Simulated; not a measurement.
# Single-point calculation of Gd2Ni2Sn (part 1 of 2)

The run: single-point calculation of Gd2Ni2Sn (disordered cell, 15 atoms in the cell). Method and program: DFT, PBEsol, plane waves, PAW, spin-polarised.

The structure derives from a Materials Project entry. Figures and captions count atoms from 1; the log counts them from 0 in places.

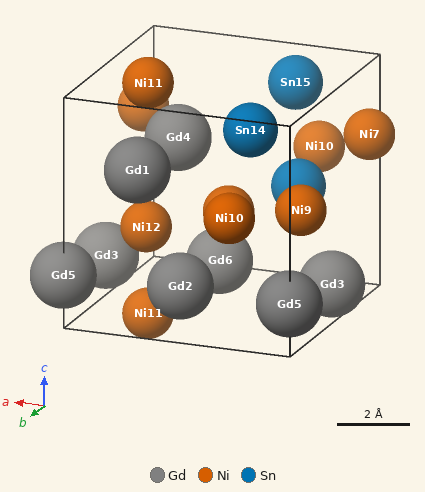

Fig. 1: The input geometry (spheres-only view of the cell of the calculation, seen at an oblique angle; atoms are numbered from 1 in the order of the input). An atom can appear more than once, as a periodic image.

### Input file
```yaml
crystal:
  lattice:
    - [6.8077386599, 0.0, 0.0]
    - [0.0, 6.8077386599, 0.0]
    - [0.0, 0.0, 6.8077386599]
  atoms:
    - { symbol: Gd, position: [0.7117700913, 0.9082027913, 0.6932055806], spin: 7.55 }
    - { symbol: Gd, position: [0.5106620274, -0.0646969066, 0.2240072486], spin: 7.58 }
    - { symbol: Gd, position: [0.0300592413, 0.4602633898, 0.1443548321], spin: 7.59 }
    - { symbol: Gd, position: [0.7183790255, 0.4382614958, 0.6868929563], spin: 7.6 }
    - { symbol: Gd, position: [0.0274379154, 0.9384991047, 0.2075148629], spin: 7.63 }
    - { symbol: Gd, position: [0.535051069, 0.4382315134, 0.1764262424], spin: 7.56 }
    - { symbol: Ni, position: [-0.0127913947, 0.1491624949, 0.7014855555] }
    - { symbol: Ni, position: [0.4105919275, 0.6506034728, 0.4722787538] }
    - { symbol: Ni, position: [0.075543396, 0.6897479126, 0.52984495], spin: -0.13 }
    - { symbol: Ni, position: [0.2801903284, -0.0285741347, 0.5569820264] }
    - { symbol: Ni, position: [0.750605214, 0.6920692079, 1.0000415771] }
    - { symbol: Ni, position: [0.762954684, 0.6823882556, 0.3714974208] }
    - { symbol: Sn, position: [0.2280111511, 0.3322584016, 0.5050436256] }
    - { symbol: Sn, position: [0.2914414159, 0.7062889046, 0.8561683999] }
    - { symbol: Sn, position: [0.3105041629, 0.1579217801, 0.8892298359] }
basis:
  ecutwfc: 420
kpoints:
  mp_grid: { grid: [2, 2, 2], shift: [0.5, 0.5, 0.5] }
hamiltonian:
  xc: pbesol
scf:
  occupations: { method: gaussian, width: 0.05 }
  lower_state_search: "off"
  convergence: { dr2_threshold: 1.0e-11 }
output:
  forces: true
  eigenvalues: true
  stress: true
magnetization:
  spin_polarized: true
```

Command:
```bash
dft run input.yaml --threads 8 --pin off --max-ram 14336MiB --backend cpu --events-out ev --progress --plain --runs-dir out
```

### Log
```
Engine: dft, aarch64-unknown-linux-gnu
Pseudopotentials: kind: paw
Pseudopotential: Gd, paw, valence charge 18, recommended cutoff 420 eV (normal), Gd.paw
Pseudopotential: Ni, paw, valence charge 18, recommended cutoff 420 eV (normal), Ni.paw
Pseudopotential: Sn, paw, valence charge 14, recommended cutoff 420 eV (normal), Sn.paw
Functional definition: PBEsol
  exchange = pbesol_x
  correlation = pbesol_c
Crystal: 15 atoms, lattice volume = 315.507 Å³
Basis set: ecut = 420 eV, 6187 PW (Γ), exchange–correlation on 96×96×96 points (8 copies of the dense FFT grid, shifted against one another)
Bands: 183, of which v1, the nominal top of the filled ones, is band 129 counted from 1 (128 counted from 0)
Symmetry: 1 space group operations
Space group: P1 (ITA 1), of the structure as read, at distance tolerance 6.8e-5 Å
Magnetic group: BNS 1.1 (UNI 1), of the structure as read, at distance tolerance 6.8e-5 Å
k-points: 4 of 8 (time reversal used)
Non-local potential: Gd, projectors of the file, l = 0: 3, l = 1: 2, l = 2: 2, l = 3: 3
Non-local potential: Ni, projectors of the file, l = 0: 3, l = 1: 2, l = 2: 3, l = 3: 1
Non-local potential: Sn, projectors of the file, l = 0: 2, l = 1: 2, l = 2: 2, l = 3: 2
PAW form: soft (Blöchl's): semilocal exchange-correlation on the pseudo side does not see the compensation charge
PAW frozen core: Gd, regenerated for the run's functional, and the local potential with it (the file was generated under x = pbe(κ = 0.804, μ = 0.2195149727645171), c = pbe(β = 0.06672455060314922))
PAW frozen core: Ni, regenerated for the run's functional, and the local potential with it (the file was generated under x = pbe(κ = 0.804, μ = 0.2195149727645171), c = pbe(β = 0.06672455060314922))
PAW frozen core: Sn, regenerated for the run's functional, and the local potential with it (the file was generated under x = pbe(κ = 0.804, μ = 0.2195149727645171), c = pbe(β = 0.06672455060314922))
PAW one-centre angular grid: Gd, 590 points (default); XC on 64 Gauss nodes
PAW one-centre angular grid: Ni, 590 points (default); XC on 64 Gauss nodes
PAW one-centre angular grid: Sn, 590 points (default); XC on 64 Gauss nodes
Initial density: superposition of atomic densities (chi_scale 0.1, normalization cell, long waves kept (reshape's long-wave potential 0.04 eV rms))
Starting moments: Σ|m| = 45.64 μB on 7 of 15 sites
Initial wavefunctions: pseudopotential atomic-orbital guess
Functional: x = pbesol(κ = 0.804, μ = 0.12345679012345678), c = pbesol(β = 0.046)
SCF iter   1: F=—  HF=-108041.867961 eV  |F-HF|=—  |Δ(HF+E_count)|=         —  Δρ=2.06e-1 (↑1.80e-1 ↓2.06e-1)  dr2=7.54e1  dr2_m=9.82e1  M=45.417 μB ∫|m|=46.567 μB  β_m=1.00  ethr=3.10e-3  ⟨swp⟩=6.0  Hψ=5254  notcnv=0
preconditioner: auto → Kerker (q_TF=auto, 2.638 Å⁻¹)  [metal: Δε(μ)=0.020 eV  Ē_g=10.654 eV  σ=0.050 eV  W_gap=0.22  n_scr=92 (ndim 8)  ℏωp=29.4 eV  f_vac=0.000  D(μ)=19.81/eV (n_scr^D=202)]
spin=Collinear: Kerker preconditioning applied to the charge; magnetization (m = ρ↑ − ρ↓) channel mixes plain (no charge-response kernel on spin).
SCF iter   2: F=—  HF=-108026.769324 eV  |F-HF|=—  |Δ(HF+E_count)|=    1.51e1  Δρ=6.91e-2 (↑6.91e-2 ↓6.56e-2)  dr2=5.21e1  dr2_m=1.25e0  M=43.977 μB ∫|m|=44.460 μB  β_m=0.30  ethr=3.10e-3  ⟨swp⟩=3.0  Hψ=3174  notcnv=0  defer=199
preconditioner: auto → Resta (q_TF=auto, 2.638 Å⁻¹)  ε∞=8.2  [insulator: Δε(μ)=0.129 eV  Ē_g=10.938 eV  σ=0.050 eV  W_gap=0.93  n_scr=92 (ndim 8)  ℏωp=29.4 eV  f_vac=0.000  D(μ)=1.88/eV (n_scr^D=6)  ε∞_Penn≈8.2]
spin=Collinear: Resta preconditioning applied to the charge; magnetization (m = ρ↑ − ρ↓) channel mixes plain (no charge-response kernel on spin).
SCF iter   3: F=—  HF=-108038.406844 eV  |F-HF|=—  |Δ(HF+E_count)|=    1.16e1  Δρ=2.37e-2 (↑1.58e-2 ↓2.37e-2)  dr2=9.98e0  dr2_m=4.60e-1  M=43.805 μB ∫|m|=44.296 μB  β_m=0.30  ethr=3.10e-3  ⟨swp⟩=3.2  Hψ=3072  notcnv=0  defer=209
SCF iter   4: F=—  HF=-108044.537166 eV  |F-HF|=—  |Δ(HF+E_count)|=    6.13e0  Δρ=2.75e-2 (↑2.47e-2 ↓2.75e-2)  dr2=7.62e0  dr2_m=2.81e-1  M=43.927 μB ∫|m|=44.399 μB  β_m=0.30  ethr=3.10e-3  ⟨swp⟩=3.2  Hψ=2485  notcnv=0  defer=209
SCF iter   5: F=—  HF=-108047.576396 eV  |F-HF|=—  |Δ(HF+E_count)|=    3.04e0  Δρ=1.86e-2 (↑1.33e-2 ↓1.86e-2)  dr2=1.78e0  dr2_m=3.45e-1  M=43.978 μB ∫|m|=44.527 μB  β_m=0.30  ethr=2.95e-3  ⟨swp⟩=2.1  Hψ=1903  notcnv=0  defer=207
SCF iter   6: F=—  HF=-108049.120978 eV  |F-HF|=—  |Δ(HF+E_count)|=    1.54e0  Δρ=1.10e-2 (↑9.38e-3 ↓1.10e-2)  dr2=5.67e-1  dr2_m=1.95e-1  M=43.968 μB ∫|m|=44.442 μB  β_m=0.30  ethr=6.91e-4  ⟨swp⟩=2.4  Hψ=1712  notcnv=0  defer=207
SCF iter   7: F=—  HF=-108049.907498 eV  |F-HF|=—  |Δ(HF+E_count)|=   7.87e-1  Δρ=9.20e-3 (↑7.60e-3 ↓9.20e-3)  dr2=4.74e-1  dr2_m=1.02e-1  M=43.968 μB ∫|m|=44.402 μB  β_m=0.30  ethr=2.20e-4  ⟨swp⟩=2.6  Hψ=2024  notcnv=0  defer=209
SCF iter   8: F=—  HF=-108050.281945 eV  |F-HF|=—  |Δ(HF+E_count)|=   3.74e-1  Δρ=5.38e-3 (↑5.38e-3 ↓4.79e-3)  dr2=9.38e-2  dr2_m=5.07e-2  M=43.954 μB ∫|m|=44.350 μB  β_m=0.30  ethr=1.84e-4  ⟨swp⟩=2.8  Hψ=1941  notcnv=0  defer=209
SCF iter   9: F=—  HF=-108050.478274 eV  |F-HF|=—  |Δ(HF+E_count)|=   1.96e-1  Δρ=3.87e-3 (↑2.98e-3 ↓3.87e-3)  dr2=2.60e-2  dr2_m=2.82e-2  M=43.953 μB ∫|m|=44.338 μB  β_m=0.30  ethr=3.64e-5  ⟨swp⟩=2.0  Hψ=1825  notcnv=0  defer=209
Mixer restart at iter 9: flushing history
spin-set hold released at iteration 9 (site moments contracting): the magnetisation degrees of freedom join the quasi-Newton model from the next iteration; the mixer history was flushed
SCF iter  10: F=—  HF=-108050.580096 eV  |F-HF|=—  |Δ(HF+E_count)|=   1.02e-1  Δρ=3.18e-3 (↑3.18e-3 ↓2.84e-3)  dr2=3.81e-2  dr2_m=1.66e-2  M=43.955 μB ∫|m|=44.324 μB  β_m=0.64  ethr=1.01e-5  ⟨swp⟩=2.0  Hψ=2027  notcnv=0  defer=209
SCF iter  11: F=—  HF=-108051.119187 eV  |F-HF|=—  |Δ(HF+E_count)|=   5.39e-1  Δρ=3.03e-2 (↑3.03e-2 ↓3.00e-2)  dr2=1.05e1  dr2_m=1.19e-2  M=43.744 μB ∫|m|=44.125 μB  β_m=0.35  ethr=1.01e-5  ⟨swp⟩=3.8  Hψ=3258  notcnv=0  defer=206  recentre
SCF iter  12: F=—  HF=-108050.686545 eV  |F-HF|=—  |Δ(HF+E_count)|=   4.33e-1  Δρ=4.04e-3 (↑4.04e-3 ↓3.13e-3)  dr2=1.50e-1  dr2_m=1.60e-3  M=43.943 μB ∫|m|=44.280 μB  β_m=0.26  ethr=1.01e-5  ⟨swp⟩=3.8  Hψ=3105  notcnv=0  defer=206
SCF iter  13: F=—  HF=-108050.680050 eV  |F-HF|=—  |Δ(HF+E_count)|=   6.49e-3  Δρ=1.31e-3 (↑1.31e-3 ↓6.43e-4)  dr2=1.06e-2  dr2_m=9.21e-4  M=43.938 μB ∫|m|=44.269 μB  β_m=0.54  ethr=1.01e-5  ⟨swp⟩=2.0  Hψ=1966  notcnv=0  defer=206
SCF iter  14: F=—  HF=-108050.679919 eV  |F-HF|=—  |Δ(HF+E_count)|=   1.32e-4  Δρ=9.45e-4 (↑9.45e-4 ↓6.56e-4)  dr2=5.31e-3  dr2_m=5.44e-4  M=43.934 μB ∫|m|=44.255 μB  β_m=0.63  ethr=4.10e-6  ⟨swp⟩=2.0  Hψ=1375  notcnv=0  defer=206
SCF iter  15: F=—  HF=-108050.681780 eV  |F-HF|=—  |Δ(HF+E_count)|=   1.86e-3  Δρ=1.88e-3 (↑1.82e-3 ↓1.88e-3)  dr2=3.59e-2  dr2_m=3.42e-4  M=43.935 μB ∫|m|=44.251 μB  β_m=0.42  ethr=2.06e-6  ⟨swp⟩=2.0  Hψ=2291  notcnv=0  defer=206  recentre
SCF iter  16: F=—  HF=-108050.679898 eV  |F-HF|=—  |Δ(HF+E_count)|=   1.88e-3  Δρ=4.21e-4 (↑3.56e-4 ↓4.21e-4)  dr2=1.52e-3  dr2_m=7.12e-5  M=43.932 μB ∫|m|=44.237 μB  β_m=0.43  ethr=2.06e-6  ⟨swp⟩=2.0  Hψ=2218  notcnv=0  defer=206
SCF iter  17: F=—  HF=-108050.679991 eV  |F-HF|=—  |Δ(HF+E_count)|=   9.38e-5  Δρ=5.66e-4 (↑4.29e-4 ↓5.66e-4)  dr2=2.73e-3  dr2_m=4.97e-5  M=43.930 μB ∫|m|=44.232 μB  β_m=0.33  ethr=5.90e-7  ⟨swp⟩=2.0  Hψ=2230  notcnv=0  defer=206
SCF iter  18: F=—  HF=-108050.679831 eV  |F-HF|=—  |Δ(HF+E_count)|=   1.60e-4  Δρ=9.70e-5 (↑9.63e-5 ↓9.70e-5)  dr2=7.41e-5  dr2_m=7.97e-6  M=43.932 μB ∫|m|=44.233 μB  β_m=0.34  ethr=5.90e-7  ⟨swp⟩=2.0  Hψ=1556  notcnv=0  defer=206
SCF iter  19: F=—  HF=-108050.679797 eV  |F-HF|=—  |Δ(HF+E_count)|=   3.45e-5  Δρ=9.85e-5 (↑8.45e-5 ↓9.85e-5)  dr2=9.03e-5  dr2_m=1.41e-6  M=43.932 μB ∫|m|=44.231 μB  β_m=0.29  ethr=2.87e-8  ⟨swp⟩=2.0  Hψ=1701  notcnv=0  defer=206
SCF iter  20: F=—  HF=-108050.679794 eV  |F-HF|=—  |Δ(HF+E_count)|=   2.85e-6  Δρ=4.14e-5 (↑4.14e-5 ↓3.89e-5)  dr2=1.66e-5  dr2_m=7.31e-7  M=43.932 μB ∫|m|=44.231 μB  β_m=0.32  ethr=2.87e-8  ⟨swp⟩=2.0  Hψ=1549  notcnv=0  defer=206
SCF iter  21: F=—  HF=-108050.679651 eV  |F-HF|=—  |Δ(HF+E_count)|=   1.44e-4  Δρ=3.57e-5 (↑3.57e-5 ↓2.50e-5)  dr2=1.15e-5  dr2_m=4.79e-7  M=43.933 μB ∫|m|=44.232 μB  β_m=0.33  ethr=6.45e-9  ⟨swp⟩=1.8  Hψ=1612  notcnv=0  defer=206
SCF iter  22: F=—  HF=-108050.679651 eV  |F-HF|=—  |Δ(HF+E_count)|=   2.16e-7  Δρ=2.26e-5 (↑1.80e-5 ↓2.26e-5)  dr2=4.07e-6  dr2_m=2.06e-7  M=43.933 μB ∫|m|=44.232 μB  β_m=0.31  ethr=4.46e-9  ⟨swp⟩=2.0  Hψ=1489  notcnv=0  defer=206
SCF iter  23: F=—  HF=-108050.679651 eV  |F-HF|=—  |Δ(HF+E_count)|=   1.81e-8  Δρ=1.34e-5 (↑1.06e-5 ↓1.34e-5)  dr2=1.12e-6  dr2_m=1.33e-7  M=43.933 μB ∫|m|=44.232 μB  β_m=0.36  ethr=1.58e-9  ⟨swp⟩=2.0  Hψ=1696  notcnv=0  defer=206
SCF iter  24: F=—  HF=-108050.679651 eV  |F-HF|=—  |Δ(HF+E_count)|=   1.24e-7  Δρ=1.36e-5 (↑1.36e-5 ↓1.02e-5)  dr2=1.31e-6  dr2_m=7.28e-8  M=43.933 μB ∫|m|=44.232 μB  β_m=0.35  ethr=4.34e-10  ⟨swp⟩=2.0  Hψ=1626  notcnv=0  defer=206
SCF iter  25: F=—  HF=-108050.679651 eV  |F-HF|=—  |Δ(HF+E_count)|=   1.47e-7  Δρ=1.82e-5 (↑1.61e-5 ↓1.82e-5)  dr2=2.98e-6  dr2_m=4.53e-8  M=43.933 μB ∫|m|=44.232 μB  β_m=0.26  ethr=4.34e-10  ⟨swp⟩=2.0  Hψ=1733  notcnv=0  defer=206
SCF iter  26: F=—  HF=-108050.679651 eV  |F-HF|=—  |Δ(HF+E_count)|=   1.50e-7  Δρ=7.38e-6 (↑3.13e-6 ↓7.38e-6)  dr2=2.70e-7  dr2_m=2.46e-8  M=43.933 μB ∫|m|=44.233 μB  β_m=0.25  ethr=4.34e-10  ⟨swp⟩=2.0  Hψ=1556  notcnv=0  defer=206
SCF iter  27: F=—  HF=-108050.679651 eV  |F-HF|=—  |Δ(HF+E_count)|=   1.55e-8  Δρ=3.44e-6 (↑2.61e-6 ↓3.44e-6)  dr2=7.93e-8  dr2_m=1.17e-8  M=43.933 μB ∫|m|=44.233 μB  β_m=0.29  ethr=1.05e-10  ⟨swp⟩=2.0  Hψ=1540  notcnv=0  defer=206
SCF iter  28: F=—  HF=-108050.679651 eV  |F-HF|=—  |Δ(HF+E_count)|=   2.33e-9  Δρ=2.40e-6 (↑2.21e-6 ↓2.40e-6)  dr2=2.83e-8  dr2_m=8.04e-9  M=43.933 μB ∫|m|=44.233 μB  β_m=0.42  ethr=3.07e-11  ⟨swp⟩=2.0  Hψ=1532  notcnv=0  defer=206
SCF iter  29: F=—  HF=-108050.679651 eV  |F-HF|=—  |Δ(HF+E_count)|=   1.16e-8  Δρ=4.14e-6 (↑2.81e-6 ↓4.14e-6)  dr2=1.14e-7  dr2_m=4.31e-9  M=43.933 μB ∫|m|=44.233 μB  β_m=0.35  ethr=1.10e-11  ⟨swp⟩=2.0  Hψ=2243  notcnv=0  defer=206  recentre
SCF iter  30: F=—  HF=-108050.679651 eV  |F-HF|=—  |Δ(HF+E_count)|=   2.01e-9  Δρ=2.16e-6 (↑1.64e-6 ↓2.16e-6)  dr2=2.94e-8  dr2_m=2.58e-9  M=43.933 μB ∫|m|=44.233 μB  β_m=0.40  ethr=1.10e-11  ⟨swp⟩=2.0  Hψ=2243  notcnv=0  defer=206
SCF iter  31: F=—  HF=-108050.679651 eV  |F-HF|=—  |Δ(HF+E_count)|=  1.31e-10  Δρ=2.05e-6 (↑2.05e-6 ↓1.30e-6)  dr2=2.90e-8  dr2_m=1.27e-9  M=43.933 μB ∫|m|=44.233 μB  β_m=0.37  ethr=1.10e-11  ⟨swp⟩=2.0  Hψ=1553  notcnv=0  defer=206
SCF iter  32: F=—  HF=-108050.679651 eV  |F-HF|=—  |Δ(HF+E_count)|=  8.15e-10  Δρ=1.47e-6 (↑1.47e-6 ↓1.20e-6)  dr2=1.89e-8  dr2_m=6.53e-10  M=43.933 μB ∫|m|=44.233 μB  β_m=0.33  ethr=1.10e-11  ⟨swp⟩=2.0  Hψ=1553  notcnv=0  defer=206
SCF iter  33: F=—  HF=-108050.679651 eV  |F-HF|=—  |Δ(HF+E_count)|=  5.68e-10  Δρ=1.43e-6 (↑7.18e-7 ↓1.43e-6)  dr2=1.14e-8  dr2_m=6.81e-10  M=43.933 μB ∫|m|=44.233 μB  β_m=0.27  ethr=7.33e-12  ⟨swp⟩=2.0  Hψ=1545  notcnv=0  defer=206
SCF iter  34: F=—  HF=-108050.679651 eV  |F-HF|=—  |Δ(HF+E_count)|=  1.75e-10  Δρ=6.28e-7 (↑5.66e-7 ↓6.28e-7)  dr2=3.05e-9  dr2_m=1.96e-10  M=43.933 μB ∫|m|=44.233 μB  β_m=0.23  ethr=4.42e-12  ⟨swp⟩=2.0  Hψ=1417  notcnv=0  defer=206
SCF iter  35: F=—  HF=-108050.679651 eV  |F-HF|=—  |Δ(HF+E_count)|=  8.73e-11  Δρ=4.68e-7 (↑4.68e-7 ↓4.31e-7)  dr2=1.64e-9  dr2_m=1.52e-10  M=43.933 μB ∫|m|=44.233 μB  β_m=0.21  ethr=1.18e-12  ⟨swp⟩=2.0  Hψ=1568  notcnv=0  defer=206
SCF iter  36: F=—  HF=-108050.679651 eV  |F-HF|=—  |Δ(HF+E_count)|=  2.91e-11  Δρ=3.87e-7 (↑3.26e-7 ↓3.87e-7)  dr2=1.05e-9  dr2_m=9.56e-11  M=43.933 μB ∫|m|=44.233 μB  β_m=0.24  ethr=1.00e-12  ⟨swp⟩=1.0  Hψ=1258  notcnv=0  defer=206
SCF iter  37: F=—  HF=-108050.679651 eV  |F-HF|=—  |Δ(HF+E_count)|=  1.46e-11  Δρ=1.53e-7 (↑1.19e-7 ↓1.53e-7)  dr2=1.74e-10  dr2_m=1.27e-11  M=43.933 μB ∫|m|=44.233 μB  β_m=0.25  ethr=1.00e-12  ⟨swp⟩=1.0  Hψ=1258  notcnv=0  defer=206
SCF iter  38: F=—  HF=-108050.679651 eV  |F-HF|=—  |Δ(HF+E_count)|=  2.91e-11  Δρ=8.91e-8 (↑7.86e-8 ↓8.91e-8)  dr2=5.23e-11  dr2_m=7.12e-12  M=43.933 μB ∫|m|=44.233 μB  β_m=0.27  ethr=1.00e-12  ⟨swp⟩=1.0  Hψ=1258  notcnv=0  defer=206
SCF iter  39: F=—  HF=-108050.679651 eV  |F-HF|=—  |Δ(HF+E_count)|=    0.00e0  Δρ=5.88e-8 (↑5.88e-8 ↓5.84e-8)  dr2=2.29e-11  dr2_m=4.69e-12  M=43.933 μB ∫|m|=44.233 μB  β_m=0.60  ethr=1.00e-12  ⟨swp⟩=1.0  Hψ=1258  notcnv=0  defer=206
SCF iter  40: F=—  HF=-108050.679651 eV  |F-HF|=—  |Δ(HF+E_count)|=  2.91e-11  Δρ=1.67e-7 (↑1.37e-7 ↓1.67e-7)  dr2=2.54e-10  dr2_m=2.02e-12  M=43.933 μB ∫|m|=44.233 μB  β_m=0.41  ethr=1.00e-12  ⟨swp⟩=1.0  Hψ=1258  notcnv=0  defer=206  recentre
SCF iter  41: F=—  HF=-108050.679651 eV  |F-HF|=—  |Δ(HF+E_count)|=  4.37e-11  Δρ=8.05e-8 (↑6.93e-8 ↓8.05e-8)  dr2=5.51e-11  dr2_m=1.27e-12  M=43.933 μB ∫|m|=44.233 μB  β_m=0.31  ethr=1.00e-12  ⟨swp⟩=1.0  Hψ=1258  notcnv=0  defer=206
SCF iter  42: F=—  HF=-108050.679651 eV  |F-HF|=—  |Δ(HF+E_count)|=  4.37e-11  Δρ=3.97e-8 (↑3.97e-8 ↓2.93e-8)  dr2=1.17e-11  dr2_m=4.78e-13  M=43.933 μB ∫|m|=44.233 μB  β_m=0.28  ethr=1.00e-12  ⟨swp⟩=1.0  Hψ=1258  notcnv=0  defer=206
SCF iter  43: F=-108050.679651 eV  HF=-108050.679651 eV  |F-HF|=2.91e-11  |Δ(HF+E_count)|=  2.91e-11  Δρ=2.25e-8 (↑2.25e-8 ↓2.22e-8)  dr2=4.61e-12  dr2_m=2.42e-13  M=43.933 μB ∫|m|=44.233 μB  ethr=1.00e-12  ⟨swp⟩=13.1  Hψ=7680  notcnv=0
SCF 1 converged in 43 iterations: F = -108050.679651 eV  dr2 = 4.61e-12
  greatest PAW one-centre occupation: 1.002 electrons in one spin orbital (limit 2), on the Ni atom at site 6 (counted from 0), in its partial waves of l = 1
```

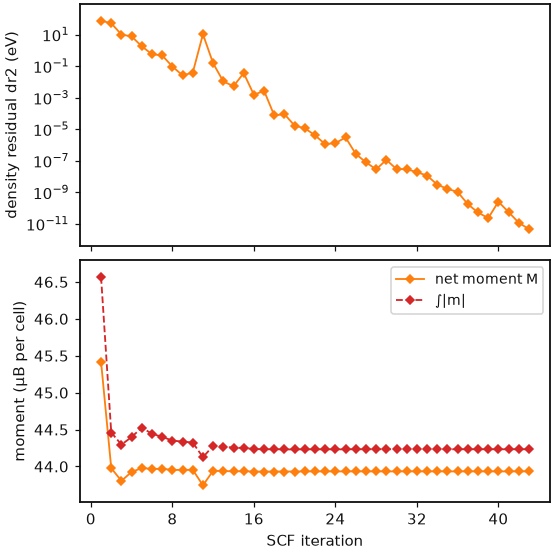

Fig. 2: Convergence of the self-consistent field: density residual dr2 and magnetic moment against the SCF iteration. The residual falls unevenly and jumps up by a factor of two or more 5 times on the way down. The net moment goes from 45.4 to 43.9 μB per cell.

```
SCF converged after 43 iterations
Magnetization: 43.9329 μB (150.9665 up, 107.0335 down)
Absolute magnetization: 44.2631 μB (∫|ρ↑−ρ↓|, with the PAW one-centre terms)
Spin contamination: 0.2296 ħ² per cell (⟨S²⟩ above its minimum at these occupations)
Per-site moments (μB) at R_I (Å): [(6.8800054732244424, 1.0279537487496375), (6.942691071569081, 1.0853248713123946), (6.977820052295047, 1.097190577940855), (6.940605144201291, 1.1093621700488916), (6.974979224091618, 1.1317900390230171), (6.941971767305459, 1.058240373920647), (0.025474154886156335, 1.0128951462968714), (0.025093360045806774, 0.9609749922692417), (0.03763921181613485, 0.9609749922692417), (0.006497062883796895, 0.9806955689593033), (-0.019457617850938556, 1.044049732715779), (0.01691377128414991, 0.9842295314817072), (-0.0009933374461859616, 1.0128951462968714), (-0.023930726420440026, 1.0997669196227366), (-0.0033107443877733096, 1.0501462068950664)]
Free energy (F): -108050.679651 eV
Harris-Foulkes:  -108050.679651 eV  (|F-HF|=2.91e-11)
Internal energy: -108050.669748 eV  (E = F + TS)
E sigma→0 (E₀):  -108050.674699 eV
```

Time and hardware: the run behind this (15 atoms in its input) took 39 s of wall time on 8 threads of Arm Neoverse V1, with a peak memory of 2.3 GiB. The host was shared, and the program was a development build.
